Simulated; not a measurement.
## Single-point calculation, with input and output: Fe (part 1 of 2)

The run: single-point calculation of Fe (P6₃/mmc, 4 atoms in the cell). Method and program: DFT, PBEsol, all-electron LAPW, scalar-relativistic, spin-polarised.

The structure derives from an entry of the Crystallography Open Database. It belongs to a series of runs on one base structure; here: moments start +++-, LAPW. Figures and captions count atoms from 1; the log counts them from 0 in places.

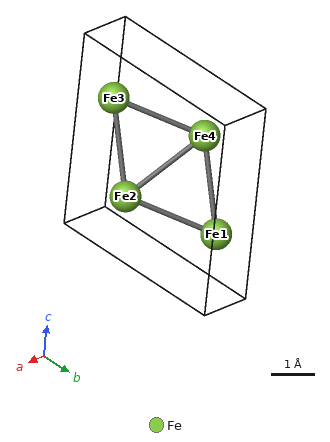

The structure (ball-and-stick view of the reduced cell, seen slightly off an axis; atoms are numbered from 1 in the order of the input). An atom can appear more than once, as a periodic image.

Input file:
```yaml
crystal:
  lattice:
    - [2.347, 0.0, 0.0]
    - [0.0, 4.0651232454, 0.0]
    - [1.1735, 2.0325616227, 3.797]
  atoms:
    - { symbol: Fe, position: [0.875, 0.2083333334, 0.25], spin: 3.0 }
    - { symbol: Fe, position: [0.375, 0.7083333334, 0.25], spin: 3.0 }
    - { symbol: Fe, position: [0.125, 0.7916666666, 0.75], spin: 3.0 }
    - { symbol: Fe, position: [0.625, 0.2916666666, 0.75], spin: -3.0 }
magnetization:
  spin_polarized: true
kpoints:
  mp_grid: { grid: [12, 12, 12] }
scf:
  occupations: { method: fermi_dirac, width: 0.1 }
  lower_state_search: "off"
hamiltonian:
  xc: pbesol
  pseudopotentials: { kind: all_electron, lapw: { basis_error: 0.001 } }
output:
  forces: true
  stress: true
  eigenvalues: true
  populations: true
```

Run on 2 threads of AMD EPYC (Zen 5), 32 GiB of memory available, shared host.

Launch command:
```bash
dft run input.yaml --threads 2 --pin off --max-ram 6144MiB --backend cpu --events-out ev --progress --plain --runs-dir out
```

Log:
```
Fe: projections on atomic orbitals take those of the free atom 1s2 2s2 2p6 3s2 3p6 3d6 4s2, of charge +0.00 (hamiltonian.pseudopotentials.projection_atoms)
LAPW: plane waves up to 9.651 Å⁻¹, error target 1.0e-3 eV per atom; small_component_spin mean_spin; Fe in spheres of 1.166 Å, 16 of its electrons in bands, Dirac shells [] (how accurate: hamiltonian.pseudopotentials.lapw.basis_error, Limitations)
Engine: dft, x86_64-unknown-linux-gnu
Pseudopotentials: kind: all_electron
Pseudopotential: Fe, LAPW, valence charge 16, lapw/all_electron/scalar/gaussian/Fe, Koelling and Harmon's equation, gaussian nucleus
Functional definition: PBEsol
  exchange = pbesol_x
  correlation = pbesol_c
Crystal: 4 atoms, lattice volume = 36.227 Å³
Basis set: ecut = 354.83896422904826 eV, 555 PW (Γ), exchange–correlation at level 2
Bands: 46, of which v1, the nominal top of the filled ones, is band 32 counted from 1 (31 counted from 0)
Symmetry: 4 space group operations
Space group: Imm2 (ITA 44), of the structure as read, at distance tolerance 3.3e-5 Å
Magnetic group: BNS 44.229 (UNI 327), of the structure as read, at distance tolerance 3.3e-5 Å
k-points: 280 of 1728 (time reversal used)
Non-local potential: Fe, projectors of the file, none
Initial density: superposition of atomic densities (chi_scale 0.1, normalization cell)
Starting moments: Σ|m| = 12 μB on 4 of 4 sites
Initial wavefunctions: plane waves of lowest kinetic energy (no species holds an atomic orbital)
Functional: x = pbesol(κ = 0.804, μ = 0.12345679012345678), c = pbesol(β = 0.046)
iter 1 solved again at ethr=9.41e-4 eV; its pass at ethr=1.00e-1 eV (dr2=6.02e-1 eV) is discarded
```

Timing: the run behind this (4 atoms in its input) took 6.8 min of wall time on 2 threads of AMD EPYC 9R45 (Zen 5). The machine was shared, so the time is rough. The program was a development build.
